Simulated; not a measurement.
# Which axis? Three views of ZrSeS

ZrSeS (space group P3m1, No. 156), with a = 3.646 Å and c = 5.819 Å. Cell and atoms were relaxed with LDA.

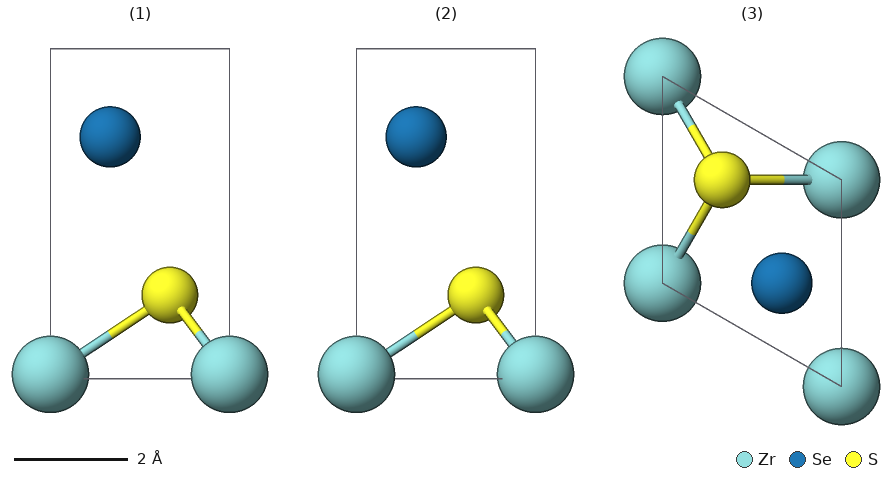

**Which panel looks down c?** Panel (3). Down c the outline of a hexagonal cell is a rhombus with angles of 60° and 120°, 3.65 Å on a side. The other two show rectangles of 3.16 by 5.82 Å, since a and b make an angle of 120° and so one of them is seen foreshortened.

Atoms that lie behind one another merge in such a view: the 6 balls drawn show at 4 places down a, 4 places down b and 6 places down c.

The run says nothing on whether this crystal structure is the stable one.

The run (cell relaxation, LDA, ZrSeS, 3 atoms, k-mesh 12×12×6, cutoff 420 eV) took 34 s on 4 threads of Arm Neoverse V2, shared host.
